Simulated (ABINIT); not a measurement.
# Quasiparticle gap of CsBr (Pm-3m) in ABINIT, part 2 of 2

How does a plane-wave GW calculation on CsBr (Pm-3m) run from the first input to the gap?

ABINIT 10.8.3; PBE and many-body steps on it, plane waves. Known limits of the many-body steps: not at the basis limit; no spin-orbit coupling; coarse k mesh.

So far. Step 2 (Ground state): The gap is direct, at Γ. Step 3 (Bands along the symmetry lines): The gap is 4.527 eV, as in the run before at this level.

The database entry behind the starting cell differs from later determinations by our own check (0.1 to 0.3 % short, probably kX units), so it need not match the best structure at ambient conditions.

**4. Empty states on the mesh, 2×2×2 mesh, 44 bands**

Level of this step: DFT, PBE, plane waves, norm-conserving pseudopotentials (ABINIT).

The sums over transitions need many empty states on a uniform mesh; this step solves for them.

Input file run.abi:

```
acell 3*1.0 Angstrom
rprim 
  4.286000000000 0.000000000000 0.000000000000
  0.000000000000 4.286000000000 0.000000000000
  0.000000000000 0.000000000000 4.286000000000
ntypat 2
znucl 55 35
natom 2
typat 1 2
xred 
  0.000000000000 0.000000000000 0.000000000000
  0.500000000000 0.500000000000 0.500000000000
pp_dirpath "pseudos"
pseudos "Cs.upf, Br.upf"
ecut 19
ngkpt 2 2 2
nshiftk 1
shiftk 0 0 0
kptopt 1
chksymbreak 0
iscf -2
irdden 1
istwfk *1
nband 44
nbdbuf 4
tolwfr 1e-09
nstep 60
prtvol 0
indata_prefix "in"
outdata_prefix "out"
tmpdata_prefix "tmp"
```

Run with:

```sh
$ OMP_NUM_THREADS=1 mpirun -n 4 abinit run.abi > log
```

Numbers of over 12 decimals in the logs are rounded to 6 here.

The log of the run:

```text
.Version 10.8.3 of ABINIT. v10.8.2 released Aug 2026.

 Symmetries : space group Pm -3 m (#221); Bravais cP (primitive cubic)
[... echo of the input left out ...]
== DATASET  1 ==================================================================
-   mpi_nproc: 4, omp_nthreads: 1 (-1 if OMP is not activated)

--- !DatasetInfo
iteration_state: {dtset: 1, }
dimensions: {natom: 2, nkpt: 4, mband: 44, nsppol: 1, nspinor: 1, nspden: 1, mpw: 2176, }
cutoff_energies: {ecut:  19.0, pawecutdg:  -1.0, }
electrons: {nelect:   1.60000000E+01, charge:   0.00000000E+00, occopt:   1.00000000E+00, tsmear:   1.00000000E-02, }

 Real(R)+Recip(G) space primitive vectors, cartesian coordinates (Bohr,Bohr^-1):
 R(1)=  8.0993662  0.0000000  0.0000000  G(1)=  0.1234665  0.0000000  0.0000000
 R(2)=  0.0000000  8.0993662  0.0000000  G(2)=  0.0000000  0.1234665  0.0000000
 R(3)=  0.0000000  0.0000000  8.0993662  G(3)=  0.0000000  0.0000000  0.1234665
 Unit cell volume ucvol=  5.3131625E+02 bohr^3
 Angles (23,13,12)=  9.00000000E+01  9.00000000E+01  9.00000000E+01 degrees

 getcut: wavevector=  0.0000  0.0000  0.0000  ngfft=  32  32  32
         ecut(hartree)=     19.000   => boxcut(ratio)=   2.01352

--- Pseudopotential description ------------------------------------------------
- Cs Generated using ONCVPSP code by D. R. Hamann
- 55.00000   9.00000  171031                  znucl, zion, pspdat
12 -101130 3 -1 2414                          pspcod,pspxc,lmax,lloc,mmax
     nproj     2     2     2     2
  pspatm : epsatm=   22.81663564
         --- l  ekb(1:nproj) -->
             0    6.176104    0.756334
             1    6.263084    0.786397
             2    3.737592    0.906929
[...]
pspatm: atomic psp has been read  and splines computed

- Br Generated using ONCVPSP code by D. R. Hamann
- 35.00000   7.00000  171031                  znucl, zion, pspdat
12 -101130 2 -1 1098                          pspcod,pspxc,lmax,lloc,mmax
     nproj     2     2     2     0
  pspatm : epsatm=   11.64859065
         --- l  ekb(1:nproj) -->
[...]
pspatm: atomic psp has been read  and splines computed

--------------------------------------------------------------------------------

================================================================================
 prteigrs : about to open file out_EIG
 Non-SCF case, kpt    1 (  0.00000  0.00000  0.00000), residuals and eigenvalues=
  2.72E-10  4.18E-10  1.18E-10  3.35E-10  7.02E-10  3.75E-10  4.72E-10  8.04E-10
  8.06E-10  2.10E-10  6.85E-10  1.68E-10  3.76E-10  6.17E-10  3.77E-10  4.83E-10
  1.78E-10  4.94E-10  5.18E-10  2.32E-10  4.83E-10  8.94E-10  1.74E-10  3.83E-10
[...]
4.32E-10  8.75E-10  2.72E-06  1.46E-05
 -6.7626E-01 -4.0436E-01 -1.8348E-01 -1.8348E-01 -1.8348E-01  5.0190E-02
  5.0190E-02  5.0190E-02  2.1655E-01  2.3134E-01  2.3134E-01  3.8629E-01
  3.8629E-01  3.8629E-01  4.9582E-01  4.9582E-01  5.4273E-01  5.4273E-01
  5.4273E-01  5.6833E-01  5.6833E-01  5.6833E-01  6.4044E-01  6.4044E-01
  6.4044E-01  6.6161E-01  7.6590E-01  7.8766E-01  7.8766E-01  7.8766E-01
  8.9083E-01  8.9083E-01  8.9083E-01  9.2852E-01  9.2852E-01  1.0427E+00
  1.0532E+00  1.0532E+00  1.0650E+00  1.0650E+00  1.0650E+00  1.1203E+00
  1.1965E+00  1.1965E+00
 prteigrs : prtvol=0 or 1, do not print more k-points.

--- !ResultsGS
iteration_state: {dtset: 1, }
comment   : Summary of ground state results
lattice_vectors:
- [  8.0993662,   0.0000000,   0.0000000, ]
- [  0.0000000,   8.0993662,   0.0000000, ]
- [  0.0000000,   0.0000000,   8.0993662, ]
lattice_lengths: [   8.09937,    8.09937,    8.09937, ]
lattice_angles: [ 90.000,  90.000,  90.000, ] # degrees, (23, 13, 12)
lattice_volume:   5.3131625E+02
convergence: {deltae:  0.000E+00, res2:  0.000E+00, residm:  9.946E-10, diffor:  0.000E+00, }
etotal    :  -3.92390151E+01
entropy   :   0.00000000E+00
fermie    :   5.01902092E-02
cartesian_stress_tensor: null
pressure_GPa: null
xred      :
- [  0.0000E+00,   0.0000E+00,   0.0000E+00, Cs]
- [  5.0000E-01,   5.0000E-01,   5.0000E-01, Br]
cartesian_forces: null
force_length_stats: {min: null, max: null, mean: null, }

 Integrated electronic density in atomic spheres:
 ------------------------------------------------
 Atom  Sphere_radius  Integrated_density
[...]
================================================================================

 ----iterations are completed or convergence reached----

 Mean square residual over all n,k,spin=   51.035E-11; max=  99.461E-11
 reduced coordinates (array xred) for    2 atoms
       0.000000000000      0.000000000000      0.000000000000
       0.500000000000      0.500000000000      0.500000000000

 cartesian coordinates (angstrom) at end:
    1      0.000000     0.000000     0.000000
    2      2.143000     2.143000     2.143000
 length scales=  1.889726125908  1.889726125908  1.889726125908 bohr
              =  1.000000000000  1.000000000000  1.000000000000 angstroms
 prteigrs : about to open file out_EIG
 Eigenvalues (hartree) for nkpt=   4  k points:
 kpt#   1, nband= 44, wtk=  0.12500, kpt=  0.0000  0.0000  0.0000 (reduced coord)
[...]
0.64044    0.66161    0.76590    0.78766    0.78766    0.78766    0.89083    0.89083
   0.89083    0.92852    0.92852    1.04271    1.05320    1.05320    1.06505    1.06505
   1.06505    1.12026    1.19653    1.19654
 prteigrs : prtvol=0 or 1, do not print more k-points.

== END DATASET(S) ==============================================================
================================================================================

 -outvars: echo values of variables after computation  --------
            nband          44
             nkpt           4
          spgroup         221
 [... the other variables as echoed above ...]

 Calculation completed.
```

Run time: 4.3 s. Hardware: 4 MPI ranks of Arm Neoverse V1, shared host; peak memory 0.24 GiB.

This step gave:

* gap: 4.527 eV
* k of the valence top: 0, 0, 0
* k of the conduction bottom: 0, 0, 0
* least direct gap: 4.527 eV
* k points computed: 4
* lowest point of the top converged band, above the valence top: 25.78 eV

On this mesh the gap is 4.527 eV.

**5. Screening, 2×2×2 mesh, 40 bands, screening to 87.1 eV**

The RPA dielectric matrix is built and inverted for each q.

This step: RPA screening on PBE, plane waves, norm-conserving pseudopotentials.

Edit run.abi of step 4 so:

```diff
@@ -20,10 +20,11 @@
 chksymbreak 0
-iscf -2
-irdden 1
 istwfk *1
-nband 44
-nbdbuf 4
-tolwfr 1e-09
-nstep 60
-prtvol 0
+occopt 1
+irdwfk 1
+optdriver 3
+nband 40
+ecuteps 3.2
+inclvkb 2
+awtr 1
+symchi 1
 indata_prefix "in"
```

The log of the run:

```text
.Version 10.8.3 of ABINIT. v10.8.2 released Aug 2026.

 Symmetries : space group Pm -3 m (#221); Bravais cP (primitive cubic)
[... echo of the input left out ...]
== DATASET  1 ==================================================================
-   mpi_nproc: 4, omp_nthreads: 1 (-1 if OMP is not activated)

--- !DatasetInfo
iteration_state: {dtset: 1, }
dimensions: {natom: 2, nkpt: 4, mband: 40, nsppol: 1, nspinor: 1, nspden: 1, mpw: 2176, }
cutoff_energies: {ecut:  19.0, pawecutdg:  -1.0, }
electrons: {nelect:   1.60000000E+01, charge:   0.00000000E+00, occopt:   1.00000000E+00, tsmear:   1.00000000E-02, }

 SCREENING: Calculation of the susceptibility and dielectric matrices

 Based on a program developped by R.W. Godby, V. Olevano, G. Onida, and L. Reining.
 Incorporated in ABINIT by V. Olevano, G.-M. Rignanese, and M. Torrent.
.Using double precision arithmetic ; gwpc =  8

[... cell and pseudopotentials left out ...]
--------------------------------------------------------------------------------

 ==== K-mesh for the wavefunctions ====
 Number of points in the irreducible wedge :     4
[... list of points left out ...]
 Together with 48 symmetry operations and time-reversal symmetry
 yields     8 points in the full Brillouin Zone.

 ==== Q-mesh for the screening function ====
 Number of points in the irreducible wedge :     4
[... list of points left out ...]
 Together with 48 symmetry operations and time-reversal symmetry
 yields     8 points in the full Brillouin Zone.

 setmesh: FFT mesh size selected  =    24x   24x   24
          total number of points  =        13824

 vcoul_init : cutoff-mode = AUXILIARY_FUNCTION
 q-points for optical limit:   1
     1)      0.000010    0.000020    0.000030

- screening: taking advantage of time-reversal symmetry
- Maximum band index for partially occupied states nbvw = 8
- Remaining bands to be divided among processors   nbcw = 32
- Number of bands treated by each node ~8

 Number of electrons calculated from density =   16.0000; Expected =   16.0000
 average of density, n =  0.030114
 r_s =    1.9940
 omega_plasma =   16.7394 [eV]

 calculating chi0 at frequencies [eV] :
  1    0.000000E+00    0.000000E+00
  2    0.000000E+00    1.673937E+01

--------------------------------------------------------------------------------
  q-point number  1        q = ( 0.000000, 0.000000, 0.000000) [r.l.u.]
--------------------------------------------------------------------------------
[... chi0 elements left out ...]
 For q-point:  0.000010 0.000020 0.000030
  dielectric constant =   3.4649
  dielectric constant without local fields =   4.0590

  Average fulfillment of the sum rule on Im[epsilon] for q-point    1 :     56.02  [%]
[... wings left out ...]
  q-point number  2        q = ( 0.500000, 0.000000, 0.000000) [r.l.u.]
--------------------------------------------------------------------------------
[... chi0 elements left out ...]
  Average fulfillment of the sum rule on Im[epsilon] for q-point    2 :     73.80  [%]

 [... 2 further q-points ...]
```

It took 3.1 s on 4 MPI ranks; peak memory 0.25 GiB.

Numbers from this step:

```yaml
eps_infinity_with_local_fields_on_this_mesh_along_the_program_s_q_direction: 3.465
the_same_without_local_fields: 4.059
plasma_frequency: 16.74 eV
plane_waves_in_the_screening_matrix: 147
```

Local fields lower ε∞ by 15 %. On a Γ-centred mesh this coarse the value itself is usually too large, while a short band sum pulls it down.

**6. Self-energy, 2×2×2 mesh, 40 bands, screening to 87.1 eV**

The self-energy is evaluated for the states that the input lists, and the levels follow from it, in one-shot runs by the linearised quasiparticle equation.

This step: G0W0 on PBE, plane waves, norm-conserving pseudopotentials.

Edit run.abi of step 5 so:

```diff
@@ -23,8 +23,15 @@
 irdwfk 1
-optdriver 3
+optdriver 4
 nband 40
+gwcalctyp 0
+ecutsigx 19
+symsigma 1
+nkptgw 1
+kptgw 
+  0.0000000000 0.0000000000 0.0000000000
+bdgw 
+  6 11
 ecuteps 3.2
-inclvkb 2
-awtr 1
-symchi 1
+irdscr 1
+ppmodel 1
 indata_prefix "in"
```

The log of the run:

```text
.Version 10.8.3 of ABINIT. v10.8.2 released Aug 2026.

 Symmetries : space group Pm -3 m (#221); Bravais cP (primitive cubic)
[... echo of the input left out ...]
== DATASET  1 ==================================================================
-   mpi_nproc: 4, omp_nthreads: 1 (-1 if OMP is not activated)

--- !DatasetInfo
iteration_state: {dtset: 1, }
dimensions: {natom: 2, nkpt: 4, mband: 40, nsppol: 1, nspinor: 1, nspden: 1, mpw: 2176, }
cutoff_energies: {ecut:  19.0, pawecutdg:  -1.0, }
electrons: {nelect:   1.60000000E+01, charge:   0.00000000E+00, occopt:   1.00000000E+00, tsmear:   1.00000000E-02, }

 SIGMA: Calculation of the GW corrections

 Based on a program developped by R.W. Godby, V. Olevano, G. Onida, and L. Reining.
 Incorporated in ABINIT by V. Olevano, G.-M. Rignanese, and M. Torrent.
.Using double precision arithmetic ; gwpc =  8

[... cell and pseudopotentials left out ...]
--------------------------------------------------------------------------------

 ==== K-mesh for the wavefunctions ====
 Number of points in the irreducible wedge :     4
[... list of points left out ...]
 Together with 48 symmetry operations and time-reversal symmetry
 yields     8 points in the full Brillouin Zone.

 ==== Q-mesh for screening function ====
 Number of points in the irreducible wedge :     4
[... list of points left out ...]
 Together with 48 symmetry operations and time-reversal symmetry
 yields     8 points in the full Brillouin Zone.

 vcoul_init : cutoff-mode = AUXILIARY_FUNCTION
 q-points for optical limit:   1
     1)      0.000010    0.000020    0.000030
 setmesh: FFT mesh size selected  =    32x   32x   32
          total number of points  =        32768

 Number of electrons calculated from density =   16.0000; Expected =   16.0000
 average of density, n =  0.030114
 r_s =    1.9940
 omega_plasma =   16.7394 [eV]

 === KS Band Gaps ===
  >>>> For spin  1
   Minimum direct gap =   4.5267 [eV], located at k-point      :   0.0000  0.0000  0.0000
   Fundamental gap    =   4.5267 [eV], Top of valence bands at :   0.0000  0.0000  0.0000
                                       Bottom of conduction at :   0.0000  0.0000  0.0000
 SIGMA fundamental parameters:
 PLASMON POLE MODEL  1
 number of plane-waves for SigmaX                 2103
 number of plane-waves for SigmaC and W            147
 number of plane-waves for wavefunctions          2103
 number of bands                                    40
 number of independent spin polarizations            1
 number of spinorial components                      1
 number of k-points in IBZ                           4
 number of q-points in IBZ                           4
 number of symmetry operations                      48
 number of k-points in BZ                            8
 number of q-points in BZ                            8
 number of frequencies for dSigma/dE                 9
 frequency step for dSigma/dE [eV]                0.25
 number of omega for Sigma on real axis              0
 max omega for Sigma on real axis  [eV]           0.00
 zcut for avoiding poles [eV]                     0.10

 EPSILON^-1 parameters (SCR file):
 dimension of the eps^-1 matrix on file            147
 dimension of the eps^-1 matrix used               147
 number of plane-waves for wavefunctions          2103
 number of bands                                    40
 number of q-points in IBZ                           4
 number of frequencies                               2
 number of real frequencies                          1
 number of imag frequencies                          1

 matrix elements of self-energy operator (all in [eV])

 Perturbative Calculation

--- !SelfEnergy_ee
iteration_state: {dtset: 1, }
kpoint     : [   0.000,    0.000,    0.000, ]
spin       : 1
KS_gap     :    4.527
QP_gap     :    6.214
Delta_QP_KS:    1.687
data: !SigmaeeData |
     Band     E0 <VxcDFT>   SigX SigC(E0)      Z dSigC/dE  Sig(E)    E-E0       E
        6   1.366 -12.789 -16.375   2.695   0.819  -0.220 -13.519  -0.730   0.636
        7   1.366 -12.789 -16.375   2.695   0.819  -0.220 -13.519  -0.730   0.636
        8   1.366 -12.789 -16.375   2.695   0.819  -0.220 -13.519  -0.730   0.636
        9   5.892  -7.224  -3.143  -2.960   0.854  -0.172  -6.267   0.957   6.850
       10   6.295  -7.280  -3.266  -2.839   0.847  -0.180  -6.284   0.996   7.291
       11   6.295  -7.280  -3.266  -2.839   0.847  -0.180  -6.284   0.996   7.291

== END DATASET(S) ==============================================================
================================================================================

 -outvars: echo values of variables after computation  --------
           etotal      0.0000000000E+00
            nband          40
             nkpt           4
          spgroup         221
 [... the other variables as echoed above ...]

 Calculation completed.
```

The job ended after 2.8 s (4 MPI ranks; peak memory 0.09 GiB; 11 s of CPU time).

Numbers from this step:

```yaml
g0w0_gap_on_the_points_computed: 6.214 eV
starting_gap_on_the_mesh: 4.527 eV
k_of_the_valence_top: 0, 0, 0
k_of_the_conduction_bottom: 0, 0, 0
z_at_the_valence_top: 0.819
z_at_the_conduction_bottom: 0.854
least_direct_g0w0_gap_on_the_computed_points: 6.214 eV
```

The gap on the mesh goes from 4.53 eV to 6.21 eV, a correction of +1.69 eV.

Limits: finite bands, cutoff and mesh; no spin-orbit coupling; coarse k mesh. v1 is the top filled band, c1 the lowest empty one. Levels before and after the correction, in eV, zero at the valence-band top of each column:

```
           conduction bottom  valence top
Kohn-Sham               4.53         0.00
     G0W0               6.21         0.00
```

```
             level  energy (eV)
Kohn-Sham  Γ v3-v1        0.000
Kohn-Sham     Γ c1        4.527
Kohn-Sham  Γ c2-c3        4.929
     G0W0  Γ v3-v1        0.000
     G0W0     Γ c1        6.214
     G0W0  Γ c2-c3        6.655
```

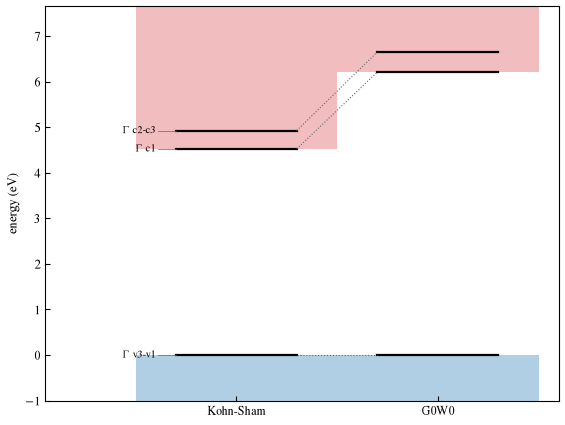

Levels before and after the correction. Shaded: valence and conduction bands.

**7. Where the time went**

Times are wall times on 4 MPI ranks of Arm Neoverse V1, shared host, good to a factor of about two.

```
                          step   time  share  memory (GiB)
                  ground state  5.5 s   23 %          0.25
bands along the symmetry lines  7.9 s   33 %          0.25
      empty states on the mesh  4.3 s   18 %          0.24
                     screening  3.1 s   13 %          0.25
                   self-energy  2.8 s   12 %          0.09
```

**8. Outcome**

```json
{
  "PBE gap": "4.53 eV, direct",
  "G0W0 gap on the mesh": "6.21 eV",
  "GW settings": "2×2×2 mesh, 40 bands, screening to 87.1 eV, Godby-Needs plasmon pole",
  "known limits": "not at the basis limit; no spin-orbit coupling; coarse k mesh"
}
```

**Reading.** G0W0 moves the gap on the mesh from 4.53 eV to 6.21 eV (+1.69 eV), with Z of 0.82 and 0.85 at the edges. Local fields lower the RPA ε∞ on this mesh from 4.06 to 3.46; a Γ-centred mesh this coarse tends to raise both, most where the direct gap is narrow, while a short band sum lowers them. Only 1 of the mesh's irreducible points was corrected, so a valley elsewhere could overtake. Bands and cutoff are finite, so the gap is not at the basis limit. The miss can reach some tenths of an eV and take either sign; the mesh is an error of its own. In the G0W0 run levels were corrected at 1 k point alone, so a gap called «on the mesh» is the least over those, and an edge elsewhere would be missed. The 2×2×2 mesh is coarse for this cell, which bears on the long-range parts of exchange and screening. The many-body steps are scalar-relativistic: spin-orbit coupling is not in them.

[Paths, hosts, dates, memory and timing lines, banners, echoed tables and standing remarks are left out of the program output.]

[Logs are printed without paths, hosts, clocks, repeated set-up lines and the standing remarks that a program may print on its own settings, such as how far it seeks lower states.]

[Runs of the session that timed out or met a known fault of the program may be left out.]

[Hosts, paths, dates, database ids (printed as entryN), source tags and the programs' standing remarks are cut or masked in the printed files.]

[G0W0 gaps are taken among the corrected bands and points alone; a level outside them can change the order at an edge.]

[Where the unnamed code stands beside ABINIT at settings called matched, ABINIT's density can come from a denser mesh and the files from another edition; pairs whose starting gaps differed by over 0.03 eV were left out, so agreement reads better than it is.]
